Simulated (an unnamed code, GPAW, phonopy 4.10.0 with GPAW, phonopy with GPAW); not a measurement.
# Li2O (Fm-3m): converging finite-displacement phonons, part 2 of 2

Wanted: convergence of finite-displacement phonons of Li2O (Fm-3m).

unnamed code; DFT PBE, scalar-relativistic, plane waves, PAW (first level; the others are named where they enter).

So far, highest optical zone-centre mode (no LO-TO term) (cm⁻¹): step 5 (linear response in the unnamed code) 519.

## 7. Displaced cells, basis sz(dzp)

Each added shell lets the density follow the moving atom better, at a higher cost. Atomic orbitals (sz(dzp)) on a grid make a smaller and less complete basis than plane waves.

This step: DFT PBE, scalar-relativistic, numerical atomic orbitals (sz(dzp)), GPAW PAW setups (GPAW 26.7.0).

File forces.py:

```python
import os
import numpy as np
from ase.io import read, write
from gpaw import GPAW, FermiDirac
from glob import glob
from ase.parallel import parprint, world

def calculator(label):
    return GPAW(mode='lcao', basis='sz(dzp)', h=0.14, xc='PBE', kpts={'size': (8, 8, 8), 'gamma': True},
                occupations=FermiDirac(0.01), convergence={'density': 1e-7}, maxiter=200, txt=label + '.txt')

forces = []
for name in sorted(glob('POSCAR-*')):
    atoms = read(name, format='vasp')
    atoms.calc = calculator(name.replace('POSCAR', 'disp'))
    forces.append(atoms.get_forces())
    parprint(name, 'energy', round(atoms.get_potential_energy(), 6), 'eV  largest force', round(float(abs(forces[-1]).max()), 5), 'eV/A', flush=True)
if world.rank == 0:
    np.save('forces.npy', np.array(forces))
```

File POSCAR:

```
Li O 
 1.0000000000000000
    -2.3130253921000001    0.0000000000000000    2.3130253921000001
     0.0000000000000000    2.3130253921000001    2.3130253921000001
    -2.3130253921000001    2.3130253921000001    0.0000000000000000
 Li  O  
   2   1
Direct
  0.7500000000000000  0.7500000000000000  0.7500000000000000
  0.2500000000000000  0.2500000000000000  0.2500000000000000
 -0.0000000000000000  0.0000000000000000 -0.0000000000000000
```

File displace.py:

```python
import phonopy
from phonopy.interface.calculator import read_crystal_structure, write_supercells_with_displacements

cell, info = read_crystal_structure('POSCAR', interface_mode='vasp')
ph = phonopy.Phonopy(cell, supercell_matrix=[1, 1, 1], primitive_matrix='P')
ph.generate_displacements(distance=0.02)
write_supercells_with_displacements('vasp', ph.supercell, ph.supercells_with_displacements)
ph.save('phonopy_disp.yaml')
print(len(ph.supercells_with_displacements), 'displaced supercells of', len(ph.supercell), 'atoms')
```

Run with:

```console
python displace.py
mpirun -n 2 gpaw python forces.py
```

Output:

```text
POSCAR-001 energy -9.80575 eV  largest force 0.09663 eV/A
POSCAR-002 energy -9.80837 eV  largest force 0.06388 eV/A
```

The largest force components lie between 0.064 and 0.097 eV/Å. The forces don't sum to zero: up to 0.020 eV/Å is left over, a ripple of the grid that the frequencies inherit.

## 8. From forces to phonons, basis sz(dzp)

Forces over shifts give the constants, symmetry fills in the rest, and the drift of the forces is removed so that the acoustic modes vanish at Γ.

File phonons.py:

```python
import numpy as np
import phonopy

ph = phonopy.load('phonopy_disp.yaml', produce_fc=False, is_nac=False)
f = np.load('forces.npy')
ph.forces = f - f.mean(axis=1, keepdims=True)
ph.produce_force_constants()
ph.symmetrize_force_constants()
ph.run_qpoints([[0, 0, 0]])
print('THz', np.round(ph.qpoints.frequencies[0], 3))
ph.set_irreps([0, 0, 0], degeneracy_tolerance=0.05)
ph.show_irreps()
```

Run with:

```console
python phonons.py
```

Output:

```text
THz [ 0.     0.     0.    13.186 13.186 13.186 19.405 19.405 19.405]

-------------------------------
  Irreducible representations
-------------------------------
q-point: [0. 0. 0.]
Point group: m-3m
Point group at q-point: m-3m

Original rotation matrices:

     1         2         3         4         5         6
 --------  --------  --------  --------  --------  --------
  1  0  0  -1  0  0   1  1  1  -1 -1 -1   0  1  0   0 -1  0
  0  1  0   0 -1  0   0  0 -1   0  0  1   1  0  0  -1  0  0
  0  0  1   0  0 -1  -1  0  0   1  0  0  -1 -1 -1   1  1  1

     7         8         9        10        11        12
 --------  --------  --------  --------  --------  --------
  0  0 -1   0  0  1   0  0  1   0  0 -1  -1  0  0   1  0  0
  1  1  1  -1 -1 -1  -1 -1 -1   1  1  1   0 -1  0   0  1  0
  0 -1  0   0  1  0   1  0  0  -1  0  0   1  1  1  -1 -1 -1

    13        14        15        16        17        18
 --------  --------  --------  --------  --------  --------
 -1 -1 -1   1  1  1   0 -1  0   0  1  0   0  0  1   0  0 -1
  0  0  1   0  0 -1  -1  0  0   1  0  0   0  1  0   0 -1  0
  0  1  0   0 -1  0   0  0 -1   0  0  1  -1 -1 -1   1  1  1

    19        20        21        22        23        24
 --------  --------  --------  --------  --------  --------
 -1  0  0   1  0  0  -1 -1 -1   1  1  1   0 -1  0   0  1  0
  0  0 -1   0  0  1   1  0  0  -1  0  0   1  1  1  -1 -1 -1
  0 -1  0   0  1  0   0  0  1   0  0 -1  -1  0  0   1  0  0

    25        26        27        28        29        30
 --------  --------  --------  --------  --------  --------
  1  0  0  -1  0  0   1  1  1  -1 -1 -1   0  1  0   0 -1  0
 -1 -1 -1   1  1  1   0 -1  0   0  1  0   0  0  1   0  0 -1
  0  1  0   0 -1  0   0  0 -1   0  0  1   1  0  0  -1  0  0

    31        32        33        34        35        36
 --------  --------  --------  --------  --------  --------
  0  0 -1   0  0  1  -1 -1 -1   1  1  1   0 -1  0   0  1  0
[...]
37        38        39        40        41        42
 --------  --------  --------  --------  --------  --------
[...]
43        44        45        46        47        48
 --------  --------  --------  --------  --------  --------
[...]
Transformation matrix:

-0.500  0.000 -0.500
 0.000  0.500  0.500
 0.500  0.500  0.000

Rotation matrices after transformation matrix:

     E         i        C4        S4       C4^2       sgh
 --------  --------  --------  --------  --------  --------
[...]
C4        S4       C4^2       sgh       C2        sgd
 --------  --------  --------  --------  --------  --------
[...]
C4^2       sgh       C2        sgd       C3        S6
 --------  --------  --------  --------  --------  --------
[...]
C2        sgd       C3        S6        C4        S4
 --------  --------  --------  --------  --------  --------
[...]
C3        S6        C2        sgd       C3        S6
 --------  --------  --------  --------  --------  --------
[...]
C4        S4        C3        S6        C4        S4
 --------  --------  --------  --------  --------  --------
[...]
0  1  0   0 -1  0   0  0  1   0  0 -1   0  0  1   0  0 -1
  1  0  0  -1  0  0   1  0  0  -1  0  0   0 -1  0   0  1  0

    C3        S6        C2        sgd       C3        S6
 --------  --------  --------  --------  --------  --------
  0 -1  0   0  1  0  -1  0  0   1  0  0   0 -1  0   0  1  0
  0  0  1   0  0 -1   0  0  1   0  0 -1   0  0 -1   0  0  1
 -1  0  0   1  0  0   0  1  0   0 -1  0   1  0  0  -1  0  0

    C2        sgd       C3        S6        C4        S4
 --------  --------  --------  --------  --------  --------
 -1  0  0   1  0  0   0  1  0   0 -1  0   1  0  0  -1  0  0
  0  0 -1   0  0  1   0  0 -1   0  0  1   0  0 -1   0  0  1
  0 -1  0   0  1  0  -1  0  0   1  0  0   0  1  0   0 -1  0

Character table:

  1 (   0.000): T1u
    ( 3,   0.0) ( 3, 180.0) ( 1,   0.0) ( 1, 180.0) ( 1, 180.0) ( 1,   0.0)
    ( 1,   0.0) ( 1, 180.0) ( 1, 180.0) ( 1,   0.0) ( 1, 180.0) ( 1,   0.0)
    ( 1, 180.0) ( 1,   0.0) ( 1, 180.0) ( 1,   0.0) ( 0,   0.0) ( 0,   0.0)
    ( 1, 180.0) ( 1,   0.0) ( 0,   0.0) ( 0,   0.0) ( 1,   0.0) ( 1, 180.0)
    ( 0,   0.0) ( 0,   0.0) ( 1, 180.0) ( 1,   0.0) ( 0,   0.0) ( 0,   0.0)
    ( 1,   0.0) ( 1, 180.0) ( 0,   0.0) ( 0,   0.0) ( 1,   0.0) ( 1, 180.0)
    ( 0,   0.0) ( 0,   0.0) ( 1, 180.0) ( 1,   0.0) ( 0,   0.0) ( 0,   0.0)
    ( 1, 180.0) ( 1,   0.0) ( 0,   0.0) ( 0,   0.0) ( 1,   0.0) ( 1, 180.0)

  4 (  13.186): T1u
    ( 3,   0.0) ( 3, 180.0) ( 1,   0.0) ( 1, 180.0) ( 1, 180.0) ( 1,   0.0)
    ( 1,   0.0) ( 1, 180.0) ( 1, 180.0) ( 1,   0.0) ( 1, 180.0) ( 1,   0.0)
    ( 1, 180.0) ( 1,   0.0) ( 1, 180.0) ( 1,   0.0) ( 0,   0.0) ( 0,   0.0)
    ( 1, 180.0) ( 1,   0.0) ( 0,   0.0) ( 0,   0.0) ( 1,   0.0) ( 1, 180.0)
    ( 0,   0.0) ( 0,   0.0) ( 1, 180.0) ( 1,   0.0) ( 0,   0.0) ( 0,   0.0)
    ( 1,   0.0) ( 1, 180.0) ( 0,   0.0) ( 0,   0.0) ( 1,   0.0) ( 1, 180.0)
    ( 0,   0.0) ( 0,   0.0) ( 1, 180.0) ( 1,   0.0) ( 0,   0.0) ( 0,   0.0)
    ( 1, 180.0) ( 1,   0.0) ( 0,   0.0) ( 0,   0.0) ( 1,   0.0) ( 1, 180.0)

  7 (  19.405): T2g
    ( 3,   0.0) ( 3,   0.0) ( 1, 180.0) ( 1, 180.0) ( 1, 180.0) ( 1, 180.0)
    ( 1, 180.0) ( 1, 180.0) ( 1, 180.0) ( 1, 180.0) ( 1,   0.0) ( 1,   0.0)
    ( 1, 180.0) ( 1, 180.0) ( 1,   0.0) ( 1,   0.0) ( 0,   0.0) ( 0,   0.0)
    ( 1,   0.0) ( 1,   0.0) ( 0,   0.0) ( 0,   0.0) ( 1, 180.0) ( 1, 180.0)
    ( 0,   0.0) ( 0,   0.0) ( 1,   0.0) ( 1,   0.0) ( 0,   0.0) ( 0,   0.0)
    ( 1, 180.0) ( 1, 180.0) ( 0,   0.0) ( 0,   0.0) ( 1, 180.0) ( 1, 180.0)
    ( 0,   0.0) ( 0,   0.0) ( 1,   0.0) ( 1,   0.0) ( 0,   0.0) ( 0,   0.0)
    ( 1,   0.0) ( 1,   0.0) ( 0,   0.0) ( 0,   0.0) ( 1, 180.0) ( 1, 180.0)
```

Numbers from this step:

```yaml
highest_optical_zone_centre_mode_no_lo_to_term: 647.3 cm⁻¹
lowest_optical_zone_centre_mode: 439.9 cm⁻¹
```

No LO-TO term; unit eigenvectors of the mass-weighted matrix. Modes at Γ, with each element's share of the kinetic energy:

| mode | frequency (cm⁻¹) | symmetry | Li % | O % |
| --- | --- | --- | --- | --- |
| 1 | 0.0 | T1u | 46 | 54 |
| 2 | 0.0 | T1u | 46 | 54 |
| 3 | 0.0 | T1u | 46 | 54 |
| 4 | 439.9 | T1u | 54 | 46 |
| 5 | 439.9 | T1u | 54 | 46 |
| 6 | 439.9 | T1u | 54 | 46 |
| 7 | 647.3 | T2g | 100 | 0 |
| 8 | 647.3 | T2g | 100 | 0 |
| 9 | 647.3 | T2g | 100 | 0 |

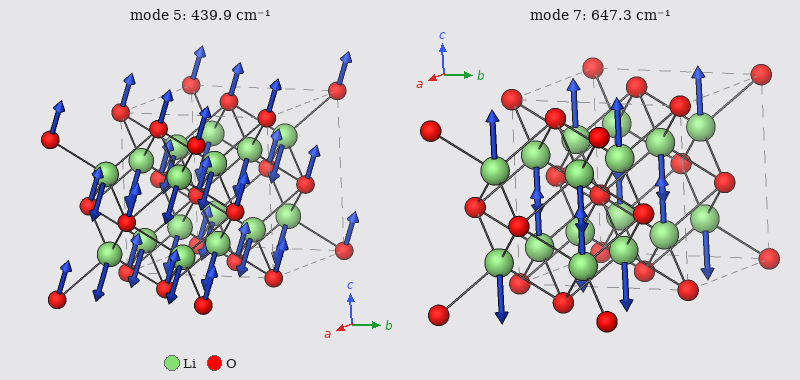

Displacement patterns of modes 5 and 7 at Γ; arrows are exaggerated. 2×1×1 conventional cells are drawn. Some periodic images of atoms are drawn too.

The highest optical mode goes from 519 cm⁻¹ in the first run to 647 cm⁻¹ in the same cell.

## 9. The two compared: unnamed-code PBE and GPAW PBE sz(dzp)

Both runs label their modes, so like is set beside like.

Worked out from the results:

| Item | Value |
| --- | --- |
| root-mean-square difference | 91.3 cm⁻¹ |
| largest difference | 127.9 cm⁻¹ |

Optical modes, paired by symmetry label. Frequencies side by side, by row:

| q (reciprocal lattice) | mode | unnamed-code PBE (cm⁻¹) | GPAW PBE sz(dzp) (cm⁻¹) |
| --- | --- | --- | --- |
| 0 0 0 | 4 | 422.2 | 439.9 |
| 0 0 0 | 5 | 422.2 | 439.9 |
| 0 0 0 | 6 | 422.2 | 439.9 |
| 0 0 0 | 7 | 519.4 | 647.3 |
| 0 0 0 | 8 | 519.4 | 647.3 |
| 0 0 0 | 9 | 519.4 | 647.3 |

The largest difference on the solved modes is 127.9 cm⁻¹, 25 % of the first level's highest frequency, on a mode that goes from 519 to 647 cm⁻¹.

## 10. Forces on displaced atoms, basis szp(dzp)

Atomic orbitals (szp(dzp)) on a grid make a smaller and less complete basis than plane waves.

This step: DFT PBE, scalar-relativistic, numerical atomic orbitals (szp(dzp)), GPAW PAW setups (GPAW 26.7.0).

Changes to forces.py since step 7:

```diff
@@ -8,3 +8,3 @@
 def calculator(label):
-    return GPAW(mode='lcao', basis='sz(dzp)', h=0.14, xc='PBE', kpts={'size': (8, 8, 8), 'gamma': True},
+    return GPAW(mode='lcao', basis='szp(dzp)', h=0.14, xc='PBE', kpts={'size': (8, 8, 8), 'gamma': True},
                 occupations=FermiDirac(0.01), convergence={'density': 1e-7}, maxiter=200, txt=label + '.txt')
```

POSCAR is that of step 7.

displace.py is that of step 7.

Run with:

```console
python displace.py
mpirun -n 2 gpaw python forces.py
```

Output:

```text
POSCAR-001 energy -13.634653 eV  largest force 0.08261 eV/A
```

The run was cut off at its time limit.

The time allotted to this level ran out, so this level gives no phonons.

## 11. Displaced cells, basis dz(dzp)

Atomic orbitals (dz(dzp)) on a grid make a smaller and less complete basis than plane waves.

This step: DFT PBE, scalar-relativistic, numerical atomic orbitals (dz(dzp)), GPAW PAW setups (GPAW 26.7.0).

Changes to forces.py since step 10:

```diff
@@ -8,3 +8,3 @@
 def calculator(label):
-    return GPAW(mode='lcao', basis='szp(dzp)', h=0.14, xc='PBE', kpts={'size': (8, 8, 8), 'gamma': True},
+    return GPAW(mode='lcao', basis='dz(dzp)', h=0.14, xc='PBE', kpts={'size': (8, 8, 8), 'gamma': True},
                 occupations=FermiDirac(0.01), convergence={'density': 1e-7}, maxiter=200, txt=label + '.txt')
```

POSCAR is that of step 10.

displace.py is that of step 10.

Output:

```text
POSCAR-001 energy -13.238934 eV  largest force 0.08945 eV/A
POSCAR-002 energy -13.240176 eV  largest force 0.07149 eV/A
```

The largest force components lie between 0.071 and 0.089 eV/Å. The forces don't sum to zero: up to 0.018 eV/Å is left over, a ripple of the grid that the frequencies inherit.

## 12. Force constants by phonopy, basis dz(dzp)

phonons.py is that of step 8.

Run with:

```console
python phonons.py
```

Output:

```text
THz [ 0.     0.     0.    13.772 13.772 13.772 18.262 18.262 18.262]

-------------------------------
  Irreducible representations
-------------------------------
q-point: [0. 0. 0.]
Point group: m-3m
Point group at q-point: m-3m

Original rotation matrices:

     1         2         3         4         5         6
 --------  --------  --------  --------  --------  --------
  1  0  0  -1  0  0   1  1  1  -1 -1 -1   0  1  0   0 -1  0
  0  1  0   0 -1  0   0  0 -1   0  0  1   1  0  0  -1  0  0
  0  0  1   0  0 -1  -1  0  0   1  0  0  -1 -1 -1   1  1  1

     7         8         9        10        11        12
 --------  --------  --------  --------  --------  --------
[...]
13        14        15        16        17        18
 --------  --------  --------  --------  --------  --------
[...]
37        38        39        40        41        42
[...]
43        44        45        46        47        48
[...]
Transformation matrix:

-0.500  0.000 -0.500
 0.000  0.500  0.500
 0.500  0.500  0.000

[...]
C4        S4       C4^2       sgh       C2        sgd
[...]
C4^2       sgh       C2        sgd       C3        S6
[...]
C2        sgd       C3        S6        C4        S4
[...]
C3        S6        C2        sgd       C3        S6
[...]
C4        S4        C3        S6        C4        S4
[...]
C3        S6        C2        sgd       C3        S6
 --------  --------  --------  --------  --------  --------
[...]
C2        sgd       C3        S6        C4        S4
 --------  --------  --------  --------  --------  --------
[...]
0  0 -1   0  0  1   0  0 -1   0  0  1   0  0 -1   0  0  1
  0 -1  0   0  1  0  -1  0  0   1  0  0   0  1  0   0 -1  0

Character table:

  1 (  -0.000): T1u
    ( 3,   0.0) ( 3, 180.0) ( 1,   0.0) ( 1, 180.0) ( 1, 180.0) ( 1,   0.0)
    ( 1,   0.0) ( 1, 180.0) ( 1, 180.0) ( 1,   0.0) ( 1, 180.0) ( 1,   0.0)
    ( 1, 180.0) ( 1,   0.0) ( 1, 180.0) ( 1,   0.0) ( 0,   0.0) ( 0,   0.0)
[...]
4 (  13.772): T1u
[...]
7 (  18.262): T2g
[...]
( 0,   0.0) ( 0,   0.0) ( 1,   0.0) ( 1,   0.0) ( 0,   0.0) ( 0,   0.0)
    ( 1,   0.0) ( 1,   0.0) ( 0,   0.0) ( 0,   0.0) ( 1, 180.0) ( 1, 180.0)
```

The highest optical mode goes from 519 cm⁻¹ in the first run to 609 cm⁻¹ in the same cell.

## 13. The two compared: unnamed-code PBE and GPAW PBE dz(dzp)

Worked out from the results:

```
root-mean-square difference : 68.67 cm⁻¹
largest difference          : 89.7 cm⁻¹
```

Optical modes, paired by symmetry label. Frequencies side by side, by row:

| q (reciprocal lattice) | mode | unnamed-code PBE (cm⁻¹) | GPAW PBE dz(dzp) (cm⁻¹) |
| --- | --- | --- | --- |
| 0 0 0 | 4 | 422.2 | 459.4 |
| 0 0 0 | 5 | 422.2 | 459.4 |
| 0 0 0 | 6 | 422.2 | 459.4 |
| 0 0 0 | 7 | 519.4 | 609.1 |
| 0 0 0 | 8 | 519.4 | 609.1 |
| 0 0 0 | 9 | 519.4 | 609.1 |

The largest difference on the solved modes is 89.7 cm⁻¹, 17 % of the first level's highest frequency, on a mode that goes from 519 to 609 cm⁻¹.

## 14. The ladder

Results and cost are set side by side.

Optical modes at the zone centre, no LO-TO term. Levels:

| level | volume (Å³/atom) | highest (cm⁻¹) | median (cm⁻¹) | lowest optical (cm⁻¹) | imaginary modes | CPU time (s) |
| --- | --- | --- | --- | --- | --- | --- |
| unnamed-code PBE | 8.25 | 519.4 | 470.8 | 422.2 | 0 | 16.7 |
| GPAW PBE sz(dzp) | 8.25 | 647.3 | 543.6 | 439.9 | 0 | – |
| GPAW PBE dz(dzp) | 8.25 | 609.1 | 534.3 | 459.4 | 0 | – |

The highest mode spans 519.4 to 647.3 cm⁻¹ over the rows.

## 15. Summary of results

```yaml
space_group_after_relaxation: Fm-3m
volume_per_atom: 8.25 Å³
gap_on_the_k_mesh: 4.98 eV
highest_and_lowest_optical_mode_dft_pbe: 519 and 422 cm⁻¹
highest_and_lowest_optical_mode_gpaw_pbe_sz_dzp: 647 and 440 cm⁻¹
highest_and_lowest_optical_mode_gpaw_pbe_dz_dzp: 609 and 459 cm⁻¹
highest_optical_zone_centre_mode_no_lo_to_term_first_level: 519.4 cm⁻¹
```

What this shows: No other member holds the modes within 5 cm⁻¹ of GPAW PBE sz(dzp); the nearest moves one by 38.2 cm⁻¹, so the series doesn't show convergence. Against the linear-response reference GPAW PBE sz(dzp) misses by 18 % of its highest frequency (root mean square), an offset that the series doesn't resolve (program, basis, potentials). With unnamed-code PBE the optical modes of Li2O at the zone centre run from 422 to 519 cm⁻¹, so it is stable at Γ. Without the LO-TO term the highest polar mode is the transverse one. No row of the table has an imaginary mode at the zone centre; other wavevectors were not solved. All members share one cell. These are harmonic frequencies at zero temperature: anharmonic shifts and linewidths and thermal expansion are left out.

Computed beside measured:

| quantity | measured | PBE |
| --- | --- | --- |
| Raman mode, T2g (cm⁻¹) | 520 | 519 (-0.1 %) |

Measured values from arxiv:2306.08735 (2023).

Verdict: The Raman mode is off by -0.1 %: good agreement. The grades are ours: good and fair within 3 and 7 % for the Raman mode. Zero-point motion and thermal expansion are not in the computed Raman mode.

[Host names and launcher messages were left out of these logs when they were recorded.]

[Logs are printed without paths, hosts, clocks, repeated set-up lines and the standing remarks that a program may print on its own settings, such as how far it seeks lower states.]

[Hosts, paths, dates, database ids (printed as entryN), source tags and the programs' standing remarks are cut or masked in the printed files.]
